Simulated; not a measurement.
Run report: Sn$_{3}$H, geometry relaxation (part 1 of 2)

The run: geometry relaxation of Sn$_{3}$H (slab, 4 atoms in the cell). Method and program: DFT PBEsol, scalar-relativistic, plane waves, PAW, no spin polarisation.

The structure derives from an entry of the Crystallography Open Database. The input holds or restrains some coordinates. Forces given for the steps count only the free coordinates. It belongs to a series of runs on one base structure; here: H over the place (1/4, 3/4) of the surface cell, its height relaxed. Figures and captions count atoms from 1; the log counts them from 0 in places.

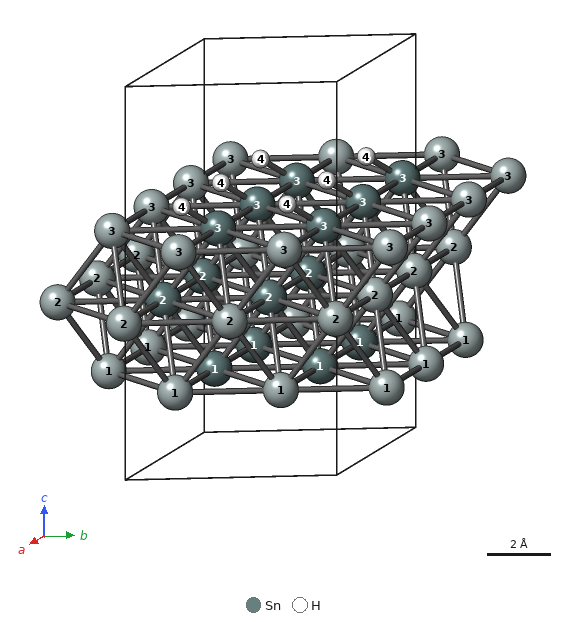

Fig. 1: The starting structure (ball-and-stick view of the 2 × 2 repeat of the cell, with the vacuum cut short, seen slightly off an axis; neighbours outside the cell are drawn fainter; atoms are numbered from 1 in the order of the input). An atom can appear more than once, as a periodic image.

Input:
```yaml
crystal:
  lattice:
    - [3.2346532634, 0.0, 0.0]
    - [-1.6173266317, 3.0060423365, 0.0]
    - [0.0, 0.0, 24.4531643486]
  atoms:
    - { symbol: Sn, position: [0.2894711525, 0.578942305, 0.3476032745] }
    - { symbol: Sn, position: [0.6068110618, 0.2136221235, 0.4528641557] }
    - { symbol: Sn, position: [0.923602062, 0.8472041241, 0.5581517663] }
    - { symbol: H, position: [1.173602062, 1.5972041241, 0.596592599] }
basis:
  ecutwfc: 420
kpoints:
  mp_grid: { grid: [10, 10, 1] }
hamiltonian:
  xc: pbesol
scf:
  occupations: { method: gaussian, width: 0.1 }
output:
  forces: true
  eigenvalues: true
  write_density: true
  write_potential: true
  elf: true
  volumetric_format: npy
relax:
  adjacent_minimum: "off"
  f_tol: 0.02
  max_steps: 25
  constraints: [{ sites: [0, 1, 2] }, { site: 3, fix: xy }]
efield:
  axis: 3
  dipole_correction: true
  ramp_width: 0.04
```

Run on 1 thread of Intel Xeon @ 2.50GHz (Skylake/Cascade Lake), 32 GiB of memory available, shared host.

Command:
```bash
dft run input.yaml --threads 1 --pin off --max-ram 2560MiB --backend cpu --events-out ev --progress --plain --runs-dir out
```

Output:
```
Engine: dft, x86_64-unknown-linux-gnu
Pseudopotentials: kind: paw
Pseudopotential: Sn, paw, valence charge 14, recommended cutoff 420 eV (normal), Sn.paw
Pseudopotential: H, paw, valence charge 1, recommended cutoff 420 eV (normal), H.paw
Functional definition: PBEsol
  exchange = pbesol_x
  correlation = pbesol_c
Crystal: 4 atoms, lattice volume = 237.770 Å³
Basis set: ecut = 420 eV, 4695 PW (Γ), exchange–correlation on 48×48×360 points (8 copies of the dense FFT grid, shifted against one another)
Bands: 26, of which v1, the nominal top of the filled ones, is band 22 counted from 1 (21 counted from 0)
Symmetry: 1 space group operations
Space group: P1 (ITA 1), of the structure as read, at distance tolerance 6.2e-5 Å
k-points: 52 of 100 (time reversal used)
Non-local potential: Sn, projectors of the file, l = 0: 2, l = 1: 2, l = 2: 2, l = 3: 2
Non-local potential: H, projectors of the file, l = 0: 2, l = 1: 1
PAW form: soft (Blöchl's): semilocal exchange-correlation on the pseudo side does not see the compensation charge
PAW frozen core: Sn, regenerated for the run's functional, and the local potential with it (the file was generated under x = pbe(κ = 0.804, μ = 0.2195149727645171), c = pbe(β = 0.06672455060314922))
PAW one-centre angular grid: Sn, 590 points (default); XC on 64 Gauss nodes
PAW one-centre angular grid: H, 110 points (default); XC on 64 Gauss nodes
Initial density: superposition of atomic densities (neutral atoms: chi_scale 0, normalization atom), corrected by the library's trained network
Initial wavefunctions: pseudopotential atomic-orbital guess
Functional: x = pbesol(κ = 0.804, μ = 0.12345679012345678), c = pbesol(β = 0.046)
SCF iter   1: F=—  HF=-17863.448342 eV  |F-HF|=—  |Δ(HF+E_count)|=         —  Δρ=2.68e-3  dr2=5.73e-2  ethr=1.77e-3  p=0.012 e·Å  D=9.49e-3 V/Å  ΔV_dip=-0.23 eV  dr2_dipole=6.31e-3  V_vac-E_F(+/−)=4.20/4.43 eV  ⟨swp⟩=8.9  Hψ=6977  notcnv=0
efield: sawtooth ramp at fractional position 0.9521 (placed from the atoms, in the widest stretch of the axis that holds none; the zero of the levels goes with the place), width 0.0400; the density the first Hamiltonian is built on has a dipole p = 0.012 e·Å; the dipole correction subtracts the counter field D = 9.49e-3 V/Å, which shifts the + side's vacuum level by -0.23 eV against the − side's; the planar-averaged density in the ramp window peaks in size at 8.4e-6 e/Å³
preconditioner: auto → LDOS  [metal: Δε(μ)=0.025 eV  Ē_g=18.693 eV  σ=0.100 eV  W_gap=0.14  n_scr=14 (ndim 8)  ℏωp=15.8 eV  f_vac=0.611  D(μ)=2.10/eV (n_scr^D=8)  β→1.0]
SCF iter   2: F=—  HF=-17863.440779 eV  |F-HF|=—  |Δ(HF+E_count)|=   7.56e-3  Δρ=1.06e-3  dr2=4.19e-3  ethr=1.33e-4  p=0.020 e·Å  D=1.51e-2 V/Å  ΔV_dip=-0.37 eV  dr2_dipole=5.27e-4  V_vac-E_F(+/−)=4.11/4.48 eV  ⟨swp⟩=2.9  Hψ=3031  notcnv=0  defer=25
SCF iter   3: F=—  HF=-17863.440677 eV  |F-HF|=—  |Δ(HF+E_count)|=   1.02e-4  Δρ=7.83e-4  dr2=3.02e-3  ethr=9.76e-6  p=0.020 e·Å  D=1.51e-2 V/Å  ΔV_dip=-0.37 eV  dr2_dipole=2.20e-4  V_vac-E_F(+/−)=4.09/4.46 eV  ⟨swp⟩=2.0  Hψ=2489  notcnv=0  defer=25
SCF iter   4: F=—  HF=-17863.439896 eV  |F-HF|=—  |Δ(HF+E_count)|=   7.81e-4  Δρ=9.34e-5  dr2=5.33e-5  ethr=7.02e-6  p=0.020 e·Å  D=1.56e-2 V/Å  ΔV_dip=-0.38 eV  dr2_dipole=8.97e-6  V_vac-E_F(+/−)=4.09/4.48 eV  ⟨swp⟩=2.0  Hψ=2461  notcnv=0  defer=25
iter 5 did not close the SCF: its close was put off for the readings that it lacked (scf_convergence_deferred on its scf_iter line)
SCF iter   5: F=-17863.439892 eV  HF=-17863.439897 eV  |F-HF|=5.41e-6  |Δ(HF+E_count)|=   1.27e-6  Δρ=3.69e-5  dr2=6.97e-6  ethr=1.24e-7  p=0.020 e·Å  D=1.56e-2 V/Å  ΔV_dip=-0.38 eV  dr2_dipole=4.45e-7  V_vac-E_F(+/−)=4.10/4.48 eV  ⟨swp⟩=2.2  Hψ=2308  notcnv=0  defer=25
iter 6 did not close the SCF: its close was put off until two iterations running show no level that it waits for move by more than its bar (scf_convergence_deferred on its scf_iter line)
SCF iter   6: F=-17863.439896 eV  HF=-17863.439897 eV  |F-HF|=6.51e-7  |Δ(HF+E_count)|=   4.36e-7  Δρ=1.01e-5  dr2=9.38e-7  ethr=1.62e-8  p=0.021 e·Å  D=1.56e-2 V/Å  ΔV_dip=-0.38 eV  dr2_dipole=1.58e-7  V_vac-E_F(+/−)=4.10/4.48 eV  ⟨swp⟩=14.9  Hψ=14191  notcnv=0
iter 7 did not close the SCF: its close was put off until two iterations running show no level that it waits for move by more than its bar (scf_convergence_deferred on its scf_iter line)
SCF iter   7: F=-17863.439897 eV  HF=-17863.439897 eV  |F-HF|=3.81e-8  |Δ(HF+E_count)|=   1.24e-7  Δρ=3.41e-6  dr2=5.22e-8  ethr=2.18e-9  p=0.021 e·Å  D=1.56e-2 V/Å  ΔV_dip=-0.38 eV  dr2_dipole=2.65e-12  V_vac-E_F(+/−)=4.10/4.48 eV  ⟨swp⟩=10.4  Hψ=11468  notcnv=0
SCF iter   8: F=-17863.439897 eV  HF=-17863.439897 eV  |F-HF|=8.80e-9  |Δ(HF+E_count)|=   6.02e-8  Δρ=1.07e-6  dr2=3.64e-9  ethr=1.21e-10  p=0.021 e·Å  D=1.56e-2 V/Å  ΔV_dip=-0.38 eV  dr2_dipole=7.50e-12  V_vac-E_F(+/−)=4.10/4.48 eV  ⟨swp⟩=8.9  Hψ=10129  notcnv=0
SCF 1 converged in 8 iterations: F = -17863.439897 eV  dr2 = 3.64e-9
  greatest PAW one-centre occupation: 0.992 electrons in one spin orbital (limit 2), on the Sn atom at site 2 (counted from 0), in its partial waves of l = 2
relax step   1: F+E_penalty+E_count = -17863.43989707 eV  Δ(F+E_penalty+E_count) = +0.000e0 eV  max|allowed force component| = 1.158e0 eV/Å  Δτ_max = 0.0000 Å  (8 SCF iters, dr2 threshold 1.00e-5 eV, accepted)
Initial density: handed on by an earlier stage of this run
Initial wavefunctions: those handed on with the density
iter 1 solved again at ethr=1.49e-4 eV; its pass at ethr=3.10e-3 eV (dr2=6.42e-2 eV) is discarded
SCF iter   1: F=—  HF=-17863.605928 eV  |F-HF|=—  |Δ(HF+E_count)|=         —  Δρ=4.51e-3  dr2=6.81e-2  ethr=1.49e-4  p=0.021 e·Å  D=1.56e-2 V/Å  ΔV_dip=-0.38 eV  dr2_dipole=1.10e-2  V_vac-E_F(+/−)=4.08/4.47 eV  ⟨swp⟩=1.1  Hψ=4973  notcnv=0  defer=25
efield: sawtooth ramp at fractional position 0.9521 (handed on by an earlier solve), width 0.0400; the density the first Hamiltonian is built on has a dipole p = 0.021 e·Å; the dipole correction subtracts the counter field D = 1.56e-2 V/Å, which shifts the + side's vacuum level by -0.38 eV against the − side's; the planar-averaged density in the ramp window peaks in size at 7.7e-7 e/Å³
preconditioner: auto → LDOS  [metal: Δε(μ)=0.017 eV  Ē_g=18.693 eV  σ=0.100 eV  W_gap=0.10  n_scr=14 (ndim 8)  ℏωp=15.8 eV  f_vac=0.607  D(μ)=2.28/eV (n_scr^D=10)  β→1.0]
SCF iter   2: F=—  HF=-17863.589796 eV  |F-HF|=—  |Δ(HF+E_count)|=   1.61e-2  Δρ=1.07e-3  dr2=3.08e-3  ethr=1.49e-4  p=-0.003 e·Å  D=-1.95e-3 V/Å  ΔV_dip=0.05 eV  dr2_dipole=9.44e-5  V_vac-E_F(+/−)=4.48/4.43 eV  ⟨swp⟩=2.2  Hψ=1876  notcnv=0  defer=25
SCF iter   3: F=—  HF=-17863.590165 eV  |F-HF|=—  |Δ(HF+E_count)|=   3.69e-4  Δρ=5.88e-4  dr2=1.02e-3  ethr=7.16e-6  p=0.000 e·Å  D=6.31e-5 V/Å  ΔV_dip=-0.00 eV  dr2_dipole=2.76e-5  V_vac-E_F(+/−)=4.43/4.43 eV  ⟨swp⟩=2.2  Hψ=2520  notcnv=0  defer=25
SCF iter   4: F=—  HF=-17863.589811 eV  |F-HF|=—  |Δ(HF+E_count)|=   3.53e-4  Δρ=1.40e-4  dr2=8.88e-5  ethr=2.36e-6  p=0.000 e·Å  D=1.19e-4 V/Å  ΔV_dip=-0.00 eV  dr2_dipole=1.81e-5  V_vac-E_F(+/−)=4.43/4.44 eV  ⟨swp⟩=2.0  Hψ=2446  notcnv=0  defer=25
SCF iter   5: F=-17863.589788 eV  HF=-17863.589801 eV  |F-HF|=1.26e-5  |Δ(HF+E_count)|=   1.06e-5  Δρ=4.70e-5  dr2=1.36e-5  ethr=1.95e-7  p=-0.000 e·Å  D=-1.74e-4 V/Å  ΔV_dip=0.00 eV  dr2_dipole=1.96e-6  V_vac-E_F(+/−)=4.44/4.44 eV  ⟨swp⟩=19.3  Hψ=16291  notcnv=0
SCF 2 converged in 5 iterations: F = -17863.589788 eV  dr2 = 1.36e-5
relax step   2: F+E_penalty+E_count = -17863.58978812 eV  Δ(F+E_penalty+E_count) = -1.499e-1 eV  max|allowed force component| = 3.906e-1 eV/Å  Δτ_max = 0.1950 Å  (5 SCF iters, dr2 threshold 8.38e-5 eV, accepted)
SCF iter   1: F=—  HF=-17863.616453 eV  |F-HF|=—  |Δ(HF+E_count)|=         —  Δρ=2.52e-3  dr2=2.51e-2  ethr=6.05e-4  p=-0.000 e·Å  D=-1.74e-4 V/Å  ΔV_dip=0.00 eV  dr2_dipole=4.37e-3  V_vac-E_F(+/−)=4.44/4.43 eV  ⟨swp⟩=3.3  Hψ=2956  notcnv=0  defer=26
efield: sawtooth ramp at fractional position 0.9521 (handed on by an earlier solve), width 0.0400; the density the first Hamiltonian is built on has a dipole p = -0.000 e·Å; the dipole correction subtracts the counter field D = -1.74e-4 V/Å, which shifts the + side's vacuum level by +0.00 eV against the − side's; the planar-averaged density in the ramp window peaks in size at 7.3e-7 e/Å³
preconditioner: auto → LDOS  [metal: Δε(μ)=0.040 eV  Ē_g=18.701 eV  σ=0.100 eV  W_gap=0.22  n_scr=14 (ndim 8)  ℏωp=15.8 eV  f_vac=0.605  D(μ)=2.28/eV (n_scr^D=10)  β→1.0]
SCF iter   2: F=—  HF=-17863.610281 eV  |F-HF|=—  |Δ(HF+E_count)|=   6.17e-3  Δρ=6.03e-4  dr2=1.66e-3  ethr=5.83e-5  p=-0.016 e·Å  D=-1.22e-2 V/Å  ΔV_dip=0.30 eV  dr2_dipole=2.67e-4  V_vac-E_F(+/−)=4.71/4.41 eV  ⟨swp⟩=2.0  Hψ=2107  notcnv=0  defer=25
SCF iter   3: F=—  HF=-17863.610579 eV  |F-HF|=—  |Δ(HF+E_count)|=   2.98e-4  Δρ=3.48e-4  dr2=3.88e-4  ethr=3.85e-6  p=-0.015 e·Å  D=-1.14e-2 V/Å  ΔV_dip=0.28 eV  dr2_dipole=1.61e-5  V_vac-E_F(+/−)=4.68/4.40 eV  ⟨swp⟩=2.0  Hψ=2469  notcnv=0  defer=25
SCF iter   4: F=—  HF=-17863.610454 eV  |F-HF|=—  |Δ(HF+E_count)|=   1.25e-4  Δρ=8.89e-5  dr2=4.96e-5  ethr=9.02e-7  p=-0.015 e·Å  D=-1.16e-2 V/Å  ΔV_dip=0.28 eV  dr2_dipole=1.12e-5  V_vac-E_F(+/−)=4.69/4.40 eV  ⟨swp⟩=2.0  Hψ=2457  notcnv=0  defer=25
iter 5 did not close the SCF: its close was put off until two iterations running show no level that it waits for move by more than its bar (scf_convergence_deferred on its scf_iter line)
SCF iter   5: F=-17863.610446 eV  HF=-17863.610449 eV  |F-HF|=3.05e-6  |Δ(HF+E_count)|=   4.65e-6  Δρ=1.96e-5  dr2=3.17e-6  ethr=2.22e-8  p=-0.015 e·Å  D=-1.16e-2 V/Å  ΔV_dip=0.28 eV  dr2_dipole=7.23e-7  V_vac-E_F(+/−)=4.69/4.40 eV  ⟨swp⟩=18.8  Hψ=15904  notcnv=0
iter 6 did not close the SCF: its close was put off until two iterations running show no level that it waits for move by more than its bar (scf_convergence_deferred on its scf_iter line)
SCF iter   6: F=-17863.610449 eV  HF=-17863.610449 eV  |F-HF|=8.82e-8  |Δ(HF+E_count)|=   1.94e-8  Δρ=6.73e-6  dr2=3.08e-7  ethr=7.36e-9  p=-0.015 e·Å  D=-1.16e-2 V/Å  ΔV_dip=0.28 eV  dr2_dipole=3.37e-8  V_vac-E_F(+/−)=4.69/4.40 eV  ⟨swp⟩=10.5  Hψ=12001  notcnv=0
SCF iter   7: F=-17863.610449 eV  HF=-17863.610449 eV  |F-HF|=3.18e-8  |Δ(HF+E_count)|=   1.25e-7  Δρ=1.86e-6  dr2=2.01e-8  ethr=7.16e-10  p=-0.015 e·Å  D=-1.16e-2 V/Å  ΔV_dip=0.28 eV  dr2_dipole=2.73e-9  V_vac-E_F(+/−)=4.69/4.40 eV  ⟨swp⟩=9.6  Hψ=10944  notcnv=0
SCF 3 converged in 7 iterations: F = -17863.610449 eV  dr2 = 2.01e-8
relax step   3: F+E_penalty+E_count = -17863.61044912 eV  Δ(F+E_penalty+E_count) = -2.066e-2 eV  max|allowed force component| = 3.760e-2 eV/Å  Δτ_max = 0.1205 Å  (7 SCF iters, dr2 threshold 9.54e-6 eV, accepted)
SCF iter   1: F=—  HF=-17863.610676 eV  |F-HF|=—  |Δ(HF+E_count)|=         —  Δρ=2.35e-4  dr2=2.28e-4  ethr=5.93e-6  p=-0.015 e·Å  D=-1.16e-2 V/Å  ΔV_dip=0.28 eV  dr2_dipole=4.69e-5  V_vac-E_F(+/−)=4.69/4.41 eV  ⟨swp⟩=2.0  Hψ=2641  notcnv=0  defer=6
efield: sawtooth ramp at fractional position 0.9521 (handed on by an earlier solve), width 0.0400; the density the first Hamiltonian is built on has a dipole p = -0.015 e·Å; the dipole correction subtracts the counter field D = -1.16e-2 V/Å, which shifts the + side's vacuum level by +0.28 eV against the − side's; the planar-averaged density in the ramp window peaks in size at 1.2e-6 e/Å³
preconditioner: auto → LDOS  [metal: Δε(μ)=0.010 eV  Ē_g=18.728 eV  σ=0.100 eV  W_gap=0.06  n_scr=14 (ndim 8)  ℏωp=15.8 eV  f_vac=0.605  D(μ)=2.31/eV (n_scr^D=10)  β→1.0]
SCF iter   2: F=—  HF=-17863.610614 eV  |F-HF|=—  |Δ(HF+E_count)|=   6.24e-5  Δρ=5.18e-5  dr2=6.69e-6  ethr=5.30e-7  p=-0.014 e·Å  D=-1.03e-2 V/Å  ΔV_dip=0.25 eV  dr2_dipole=2.96e-7  V_vac-E_F(+/−)=4.66/4.41 eV  ⟨swp⟩=2.0  Hψ=2052  notcnv=0  defer=11
SCF iter   3: F=—  HF=-17863.610660 eV  |F-HF|=—  |Δ(HF+E_count)|=   4.64e-5  Δρ=2.64e-5  dr2=2.08e-6  ethr=1.56e-8  p=-0.014 e·Å  D=-1.04e-2 V/Å  ΔV_dip=0.26 eV  dr2_dipole=2.74e-8  V_vac-E_F(+/−)=4.66/4.41 eV  ⟨swp⟩=2.3  Hψ=2468  notcnv=0  defer=11
SCF iter   4: F=—  HF=-17863.610659 eV  |F-HF|=—  |Δ(HF+E_count)|=   6.01e-7  Δρ=5.50e-6  dr2=1.29e-7  ethr=4.83e-9  p=-0.014 e·Å  D=-1.04e-2 V/Å  ΔV_dip=0.26 eV  dr2_dipole=2.47e-8  V_vac-E_F(+/−)=4.66/4.41 eV  ⟨swp⟩=2.0  Hψ=2443  notcnv=0  defer=11
iter 5 did not close the SCF: its close was put off until two iterations running show no level that it waits for move by more than its bar (scf_convergence_deferred on its scf_iter line)
SCF iter   5: F=-17863.610660 eV  HF=-17863.610660 eV  |F-HF|=8.01e-9  |Δ(HF+E_count)|=   1.25e-7  Δρ=1.95e-6  dr2=2.19e-8  ethr=2.33e-10  p=-0.014 e·Å  D=-1.04e-2 V/Å  ΔV_dip=0.25 eV  dr2_dipole=3.39e-9  V_vac-E_F(+/−)=4.66/4.41 eV  ⟨swp⟩=14.1  Hψ=11592  notcnv=0
SCF iter   6: F=-17863.610660 eV  HF=-17863.610660 eV  |F-HF|=3.60e-9  |Δ(HF+E_count)|=   1.96e-8  Δρ=5.57e-7  dr2=1.19e-9  ethr=5.09e-11  p=-0.014 e·Å  D=-1.04e-2 V/Å  ΔV_dip=0.25 eV  dr2_dipole=2.50e-10  V_vac-E_F(+/−)=4.66/4.41 eV  ⟨swp⟩=8.6  Hψ=9637  notcnv=0
SCF 4 converged in 6 iterations: F = -17863.610660 eV  dr2 = 1.19e-9
relax step   4: F+E_penalty+E_count = -17863.61065960 eV  Δ(F+E_penalty+E_count) = -2.105e-4 eV  max|allowed force component| = 3.022e-3 eV/Å  Δτ_max = 0.0122 Å  (6 SCF iters, accepted)
```

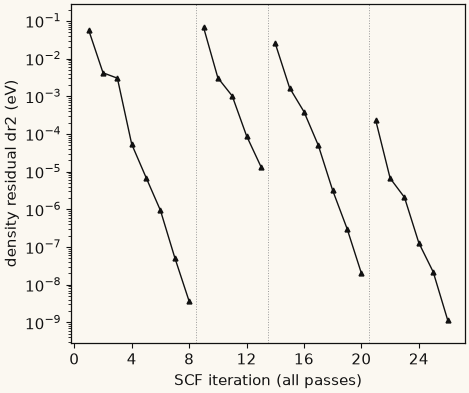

Fig. 2: Convergence of the self-consistent field: density residual dr2 against the SCF iteration. The dotted lines part the SCF passes of the relaxation: geometry steps, rejected trials and re-solves on a re-selected basis. The passes take 8, 5, 7 and 6 iterations.

Time and hardware: the PBEsol relaxation behind this (4 atoms in its input) took 2.6 min of wall time on one thread of Intel Xeon Platinum 8175M (Skylake/Cascade Lake). The machine was shared with other jobs. The program was a development build.
